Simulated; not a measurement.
# C (Fd-3m, 2 atoms in the cell): modes against uniaxial strain along [110], part 2 of 3

Wanted: the shifts of the zone-centre modes of C (Fd-3m, 2 atoms in the cell) with strain.

DFT PBE, scalar-relativistic, plane waves, PAW; PAW set soft_1.

So far. Step 3 (Tight relaxation): The forces vanish by symmetry and the pressure is 0.000 GPa, within the tolerances set. The cell now holds 5.70 Å³/atom.

**4. Modes at rest**

The modes at rest are the reference of the series, and the response to a field gives the dielectric tensor and the Born charges.

input.yaml reads:

```yaml
crystal:
  lattice:
    - [0.0, 1.7858145694, 1.7858145694]
    - [1.7858145694, 0.0, 1.7858145694]
    - [1.7858145694, 1.7858145694, 0.0]
  atoms:
    - { symbol: C, position: [0.5, 0.5, 0.5] }
    - { symbol: C, position: [0.75, 0.75, 0.75] }
kpoints:
  mp_grid: { grid: [12, 12, 12] }
hamiltonian:
  xc: pbe
  pseudopotentials: { kind: paw, paw: { folder: soft_1 } }
scf:
  occupations: { method: fixed }
output:
  eigenvalues: true
phonons:
  method: dfpt
  dielectric: true
  rigid_motions: translations
```

Launch:

```console
$ dft run input.yaml --threads 4 --pin off --max-ram 10240MiB --backend cpu --events-out ev --progress --plain --runs-dir out
```

Numbers of over 12 decimals in the logs are rounded to 6 here.

Output:

```text
[...]
Crystal: 2 atoms, lattice volume = 11.390 Å³
Basis set: ecut = 420 eV, 229 PW (Γ), exchange–correlation on 40×40×40 points (8 copies of the dense FFT grid, shifted against one another)
Bands: 8, of which v1, the nominal top of the filled ones, is band 4 counted from 1 (3 counted from 0)
Symmetry: 48 space group operations
k-points: 280 of 1728 (irreducible under 4 space group operations, time reversal used)
[...]
SCF iter   1: F=—  HF=-502.161659 eV  |F-HF|=—  |Δ(HF+E_count)|=         —  Δρ=1.38e-1  dr2=1.53e0  ethr=3.10e-3  ⟨swp⟩=3.9  Hψ=12901  notcnv=0  defer=468
[...]
SCF iter   7: F=-501.614732 eV  HF=-501.614732 eV  |F-HF|=1.88e-12  |Δ(HF+E_count)|=  9.37e-11  Δρ=7.52e-7  dr2=2.52e-11  ethr=1.25e-12  ⟨swp⟩=6.6  Hψ=11384  notcnv=0
SCF 1 converged in 7 iterations: F = -501.614732 eV  dr2 = 2.52e-11
[...]
NSCF: frozen V_eff on 1 k-points
DFPT response loops at Γ: preconditioner auto → none (the input reference at scf.mixing.eps_inf says where Resta's filter doesn't serve); β = 0.50; Broyden in place of MSR1
── the response to a field inside a basis, on 12×12×12 k-points: an SCF that follows is theirs, and a resumed run solves both again ──
Bands: 5, of which v1, the nominal top of the filled ones, is band 4 counted from 1 (3 counted from 0)
k-points: 182 of 1728 (irreducible under 12 space group operations)
[...]
Eigensolver: Dense (182 Hₖ)
SCF iter   1: F=—  HF=-501.616800 eV  |F-HF|=—  |Δ(HF+E_count)|=         —  Δρ=4.27e-4  dr2=2.69e-6  ethr=1.00e-1
[...]
SCF iter   3: F=-501.616805 eV  HF=-501.616805 eV  |F-HF|=2.80e-9  |Δ(HF+E_count)|=   1.48e-6  Δρ=8.95e-6  dr2=1.46e-9  ethr=8.14e-9
SCF 1 converged in 3 iterations: F = -501.616805 eV  dr2 = 1.46e-9
[...]
SCF converged after 7 iterations
Free energy (F): -501.614732 eV
[...]
Internal energy: -501.614732 eV  (E = F + TS)
E sigma→0 (E₀):  -501.614732 eV
Fermi energy:    13.272965 eV
[...]
--- Band table (eV; the first three rows and the last of 280) ---
[...]
--- Phonons (Γ-DFPT): 1 representative perturbation + reference, on 280 of 1728 k-points (Σ response iterations 3) ---
  k mesh reduced under 4 symmetry operations, with k and −k counted as one. Each operation leaves every solved perturbation unchanged. A smaller set is not considered because the run solves the response to a homogeneous field
  ASR residual: 2.232e-5 → 0.000e0 eV/Å²; symmetrization residual: 6.611e-14 eV/Å²
  ASR residual per site (eV/Å²): 2.23e-5 2.23e-5
  Γ frequencies (cm⁻¹): 0.00 0.00 0.00 1289.06 1289.06 1289.06
  ε∞ (high-frequency dielectric tensor):
        5.850564    -0.000000    -0.000000
       -0.000000     5.850564     0.000000
       -0.000000     0.000000     5.850564
  ε⁰ (static dielectric tensor: ions relaxed, cell fixed):
        5.850564    -0.000000    -0.000000
       -0.000000     5.850564     0.000000
       -0.000000     0.000000     5.850564
  ε⁰ − ε∞ (ionic part):
        0.000000    -0.000000    -0.000000
       -0.000000     0.000000     0.000000
       -0.000000     0.000000     0.000000
  softest optical mode at Γ: 1289.06 cm⁻¹; the repairs (sum rule, projections) moved no ω² at Γ by more than (0.71 cm⁻¹)²
  Born effective charges Z* (e; rows j = field, columns β = displacement):
    site 0:
        -0.00000   -0.00000    0.00000
         0.00000    0.00000   -0.00000
         0.00000    0.00000    0.00000
    site 1:
         0.00000    0.00000   -0.00000
        -0.00000   -0.00000    0.00000
        -0.00000   -0.00000   -0.00000
  Z* charge neutrality: 5.819e-4 e pre-enforcement
  solved inside a basis spanned on kpoints, on 12×12×12 k-points, its susceptibility summed on 16×16×16: ε∞ is read to err by 1.6e-2, Z* by 4.4e-3 e (field_mesh: kpoints solves on kpoints)
  optical modes at Γ without the LO–TO term, one row a degenerate level:
      ω (cm⁻¹)  modes    IR ((D/Å)²/amu)
       1289.06      3             0.0000
  optical modes at Γ + LO–TO along q̂ = [1.0000, 0.0000, 0.0000]:
      ω (cm⁻¹)  modes    IR ((D/Å)²/amu)
       1289.06      3             0.0000
  optical modes at Γ + LO–TO along q̂ = [0.0000, 1.0000, 0.0000]:
      ω (cm⁻¹)  modes    IR ((D/Å)²/amu)
       1289.06      3             0.0000
  optical modes at Γ + LO–TO along q̂ = [0.0000, 0.0000, 1.0000]:
      ω (cm⁻¹)  modes    IR ((D/Å)²/amu)
       1289.06      3             0.0000
```

Run time: 14 s. Hardware: 4 threads of Intel Xeon at 2.50GHz (Skylake/Cascade Lake), shared host; peak memory 0.46 GiB; 46 s of CPU time.

The column dr2 measures how far the density is from self-consistency, as an energy; F and HF (Harris–Foulkes) agree once it is small.

Numbers from this step:

```yaml
sum_rule_residual_before_enforcement: 2.23e-5 eV/Å²
miss_of_the_charge_sum_rule: 5.82e-4 e
estimated_error_of_the_dielectric_tensor: 0.01581
estimated_error_of_the_born_charges: 0.004436 e
point_group: m-3m
highest_optical_mode_at_the_zone_centre_no_lo_to_term: 1289 cm⁻¹
lowest_optical_zone_centre_mode: 1289 cm⁻¹
mean_high_frequency_dielectric_constant: 5.851
largest_born_charge_third_of_the_trace: 0 e
mean_static_dielectric_constant: 5.851
top_of_the_zone_centre_spectrum_with_the_field: 1289 cm⁻¹
```

Patterns of degenerate modes are one choice out of their space. Modes at Γ:

| mode | frequency (cm⁻¹) | symmetry |
| --- | --- | --- |
| 1 | 0.0 | acoustic |
| 2 | 0.0 | acoustic |
| 3 | 0.0 | acoustic |
| 4 | 1289.1 | T2g |
| 5 | 1289.1 | T2g |
| 6 | 1289.1 | T2g |

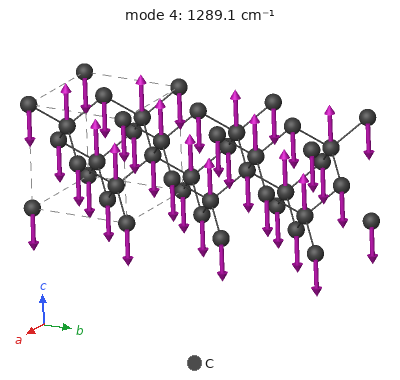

Displacement patterns of mode 4 at Γ; arrows are exaggerated. Bonds to atoms that aren't drawn are left out. 1×3×1 conventional cells are drawn. Some periodic images of atoms are drawn too.

Optical modes at the zone centre, without and with the macroscopic field of the longitudinal modes; each column is sorted by frequency, so a row need not hold one and the same mode. Modes with and without the field, by row:

| rank among optical modes | no field (cm⁻¹) | q along (1, 0, 0) (cm⁻¹) |
| --- | --- | --- |
| 1 | 1289 | 1289 |
| 2 | 1289 | 1289 |
| 3 | 1289 | 1289 |

The Born charge (rows field, columns displacement) vanishes on all sites.

High-frequency dielectric tensor:

```
5.85 0.00 0.00
0.00 5.85 0.00
0.00 0.00 5.85
```

Static dielectric tensor (ions relaxed, fixed cell):

```
5.85 0.00 0.00
0.00 5.85 0.00
0.00 0.00 5.85
```

Before it was imposed, the acoustic sum rule was missed by 2.2e-5 eV/Å² and the charge sum rule by 5.8e-4 e. Small misses are needed for a sound result but don't prove that mesh and cutoff are converged. The lowest optical mode is real, 1289 cm⁻¹.

**5. Relaxation of a member: uniaxial strain of +4 % along [110]**

The cell takes a uniaxial strain of +4 % along [110]. The strained length and the angles are held, while the rest of the cell and the atoms relax.

input.yaml, the sections that differ from step 4:

```yaml
crystal:
  lattice:
    - [0.036130036, 1.8211171162, 1.779796618]
    - [1.8211171162, 0.036130036, 1.779796618]
    - [1.8572471522, 1.8572471522, 0.0]
  atoms:
    - { symbol: C, position: [0.5001843687, 0.5001843687, 0.4998156313] }
    - { symbol: C, position: [0.7498156313, 0.7498156313, 0.7501843687] }
  conventional_axes: [[0, 0, 1], [1, -1, 0], [1, 1, -1]]
output:
  forces: true
  stress: true
  eigenvalues: true
relax:
  adjacent_minimum: "off"
  f_tol: 0.001
  max_steps: 60
  cell: { stress_tol: 0.01, fix: [a, angles] }
# kpoints, hamiltonian, scf: as in step 4
# phonons: removed
```

Output:

```text
[...]
Crystal: 2 atoms, lattice volume = 11.801 Å³
Basis set: ecut = 420 eV, 245 PW (Γ), exchange–correlation on 36×36×36 points (8 copies of the dense FFT grid, shifted against one another)
Bands: 8, of which v1, the nominal top of the filled ones, is band 4 counted from 1 (3 counted from 0)
Symmetry: 8 space group operations
[...]
k-points: 280 of 1728
[...]
--- Band table (eV; the first three rows and the last of 280) ---
[...]
--- Relaxed structure (5 steps of the walk, 5 accepted, 2 SCFs on fresh bases) ---
[...]
cell:  # Å, volume = 11.7858 Å³
    - [0.036292, 1.820956, 1.777881]
    - [1.820956, 0.036292, 1.777881]
    - [1.8572471522, 1.8572471522, 0.0]
  atoms:
    - { symbol: C, position: [0.500190, 0.500190, 0.499810] }
    - { symbol: C, position: [0.749810, 0.749810, 0.750190] }
[key lines of the parts left out:]
SCF converged after 3 iterations
Free energy (F): -501.555919 eV
Fermi energy:    12.864435 eV
P = ⅓ Tr σ = -13.2465 GPa (-132.465 kbar)
```

Wall time 11 s (4 threads); peak memory 0.33 GiB.

The steps of the relaxation:

| step | energy less that of the first step (eV) | largest force component (eV/Å) | pressure (GPa) | volume (Å³) |
| --- | --- | --- | --- | --- |
| 1 | 0.0000 | 0.0017 | -13.73 | 11.80 |
| 2 | -0.0001 | 0.0018 | -13.36 | 11.79 |
| 3 | -0.0001 | 0.0033 | -13.27 | 11.79 |
| 4 | -0.0001 | 0.0001 | -13.25 | 11.79 |
| 5* | 0.0000 | 0.0001 | -13.25 | 11.79 |
| 6 | 0.0000 | 0.0000 | -13.25 | 11.79 |
| 7* | 0.0000 | 0.0000 | -13.25 | 11.79 |

Relaxation steps marked * repeat the geometry before them on a plane-wave basis chosen anew for their cell, so energy and pressure can jump there.

Forces are held to the 8 operations that the run works with; a distortion that breaks them can't arise in this run.

| conventional cell, symmetrised | before | after | change |
| --- | --- | --- | --- |
| a (Å) | 2.524 | 2.524 | -0.0 % |
| b (Å) | 2.627 | 2.627 | +0.0 % |
| c (Å) | 3.560 | 3.556 | -0.1 % |
| volume (Å³/atom) | 5.90 | 5.89 | -0.1 % |

Final coordinates:

```xyz
2
Lattice="0.0363 1.8210 1.7779 1.8210 0.0363 1.7779 1.8572 1.8572 0.0000" Properties=species:S:1:pos:R:3 pbc="T T T"
C     1.8572    1.8572    1.7786
C     2.7859    2.7859    2.6661
```

This step gave:

```yaml
pressure: -13.25 GPa
gap_on_the_k_mesh: 3.335 eV
volume_per_atom: 5.893 Å³
```

The largest force component left is 0.012 meV/Å.

**6. Modes of this member: uniaxial strain of +4 % along [110]**

The zone-centre modes follow for uniaxial strain of +4 % along [110].

input.yaml, the sections that differ from step 5:

```yaml
crystal:
  lattice:
    - [0.0362915187, 1.8209556335, 1.7778807894]
    - [1.8209556335, 0.0362915187, 1.7778807894]
    - [1.8572471522, 1.8572471522, 0.0]
  atoms:
    - { symbol: C, position: [0.5001898287, 0.5001898287, 0.4998101713] }
    - { symbol: C, position: [0.7498101713, 0.7498101713, 0.7501898287] }
output:
  eigenvalues: true
phonons:
  method: dfpt
# kpoints, hamiltonian, scf: as in step 5
# relax: removed
```

Output:

```text
zone centre: on kpoints.mp_grid the ground state, and the responses unless they are solved on pairs of k-points, stand on 476 of the mesh's 1728 k-points, reduced under 2 symmetry operations, with k and −k counted as one. Each operation leaves every solved displacement unchanged or reverses it
[...]
Crystal: 2 atoms, lattice volume = 11.786 Å³
Basis set: ecut = 420 eV, 245 PW (Γ), exchange–correlation on 40×40×40 points (8 copies of the dense FFT grid, shifted against one another)
Bands: 8, of which v1, the nominal top of the filled ones, is band 4 counted from 1 (3 counted from 0)
Symmetry: 8 space group operations
k-points: 476 of 1728 (irreducible under 2 space group operations, time reversal used)
[...]
SCF iter   1: F=—  HF=-502.051870 eV  |F-HF|=—  |Δ(HF+E_count)|=         —  Δρ=1.30e-1  dr2=1.42e0  ethr=3.10e-3  ⟨swp⟩=3.9  Hψ=21722  notcnv=0  defer=871
[...]
SCF iter   7: F=-501.555919 eV  HF=-501.555919 eV  |F-HF|=9.09e-13  |Δ(HF+E_count)|=  2.70e-10  Δρ=6.05e-7  dr2=1.74e-11  ethr=1.25e-12  ⟨swp⟩=7.2  Hψ=20136  notcnv=0
SCF 1 converged in 7 iterations: F = -501.555919 eV  dr2 = 1.74e-11
[...]
SCF converged after 7 iterations
Free energy (F): -501.555919 eV
[...]
Internal energy: -501.555919 eV  (E = F + TS)
E sigma→0 (E₀):  -501.555919 eV
Fermi energy:    12.864432 eV
[...]
--- Band table (eV; the first three rows and the last of 476) ---
[...]
--- Phonons (Γ-DFPT): 2 representative perturbations + reference, on 476 of 1728 k-points (Σ response iterations 6) ---
[...]
ASR residual: 2.505e-5 → 0.000e0 eV/Å²; symmetrization residual: 1.364e-13 eV/Å²
  ASR residual per site (eV/Å²): 2.50e-5 2.50e-5
  Γ frequencies (cm⁻¹): 0.00 0.00 0.00 1180.43 1257.63 1294.43
  non-analytic LO–TO correction: not included (Born effective charges unavailable; polar crystals: no LO–TO splitting at Γ)
```

Run time: 7.9 s. Hardware: 4 threads; peak memory 0.43 GiB; 25 s of CPU time.

Numbers from this step:

```
sum-rule residual before enforcement                    : 2.50e-5 eV/Å²
point group                                             : mmm
highest optical mode at the zone centre (no LO-TO term) : 1294 cm⁻¹
lowest optical zone-centre mode                         : 1180 cm⁻¹
```

Patterns of degenerate modes are one choice out of their space. Modes at Γ:

| mode | frequency (cm⁻¹) | symmetry |
| --- | --- | --- |
| 1 | 0.0 | acoustic |
| 2 | 0.0 | acoustic |
| 3 | 0.0 | acoustic |
| 4 | 1180.4 | B3g |
| 5 | 1257.6 | Ag |
| 6 | 1294.4 | B2g |

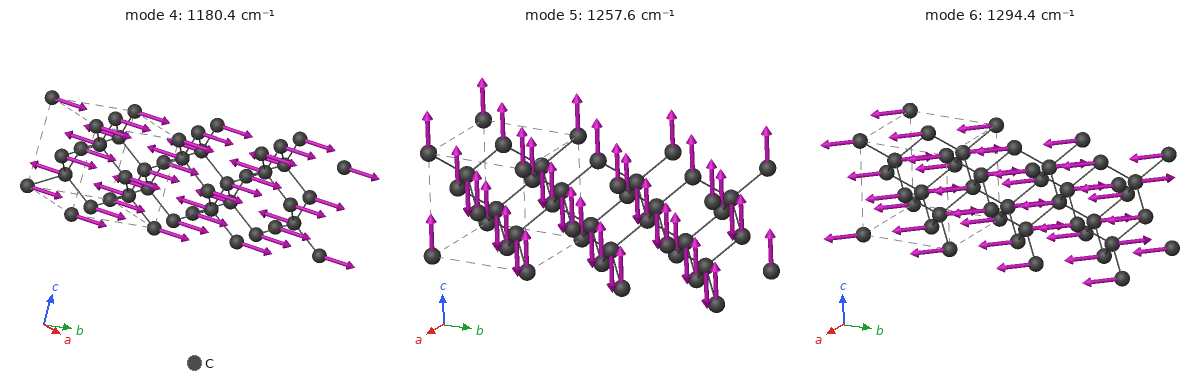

Displacement patterns of modes 4, 5 and 6 at Γ; arrows are exaggerated. Bonds to atoms that aren't drawn are left out. 1×3×1 conventional cells are drawn. Some periodic images of atoms are drawn too.

The lowest optical mode is real, 1180 cm⁻¹, and the highest lies at 1294.4 cm⁻¹.

**7. Relaxation of a member: uniaxial strain of -4 % along [110]**

The cell takes a uniaxial strain of -4 % along [110]. The strained length and the angles are held, while the rest of the cell and the atoms relax.

input.yaml, the sections that differ from step 6:

```yaml
crystal:
  lattice:
    - [-0.036008958, 1.7503909446, 1.792269003]
    - [1.7503909446, -0.036008958, 1.792269003]
    - [1.7143819866, 1.7143819866, 0.0]
  atoms:
    - { symbol: C, position: [0.4995626836, 0.4995626836, 0.5004373164] }
    - { symbol: C, position: [0.7504373164, 0.7504373164, 0.7495626836] }
  conventional_axes: [[0, 0, 1], [1, -1, 0], [1, 1, -1]]
output:
  forces: true
  stress: true
  eigenvalues: true
relax:
  adjacent_minimum: "off"
  f_tol: 0.001
  max_steps: 60
  cell: { stress_tol: 0.01, fix: [a, angles] }
# kpoints, hamiltonian, scf: as in step 6
# phonons: removed
```

Output:

```text
[...]
Crystal: 2 atoms, lattice volume = 10.978 Å³
Basis set: ecut = 420 eV, 213 PW (Γ), exchange–correlation on 36×36×36 points (8 copies of the dense FFT grid, shifted against one another)
Bands: 8, of which v1, the nominal top of the filled ones, is band 4 counted from 1 (3 counted from 0)
Symmetry: 8 space group operations
[...]
k-points: 280 of 1728
[...]
--- Band table (eV; the first three rows and the last of 280) ---
[...]
--- Relaxed structure (6 steps of the walk, 6 accepted, 2 SCFs on fresh bases) ---
[...]
cell:  # Å, volume = 10.9925 Å³
    - [-0.036073, 1.750455, 1.794525]
    - [1.750455, -0.036073, 1.794525]
    - [1.714382, 1.714382, 0.0]
  atoms:
    - { symbol: C, position: [0.499361, 0.499361, 0.500639] }
    - { symbol: C, position: [0.750639, 0.750639, 0.749361] }
[key lines of the parts left out:]
SCF converged after 4 iterations
Free energy (F): -501.544666 eV
Fermi energy:    14.179560 eV
P = ⅓ Tr σ = 17.0515 GPa (170.515 kbar)
```

Wall time 9.7 s (4 threads); peak memory 0.34 GiB.

[end of part 2 of 3]

[Logs are printed without paths, hosts, clocks, repeated set-up lines and the standing remarks that a program may print on its own settings, such as how far it seeks lower states.]

[Hosts, paths, dates, database ids (printed as entryN), source tags and the programs' standing remarks are cut or masked in the printed files.]
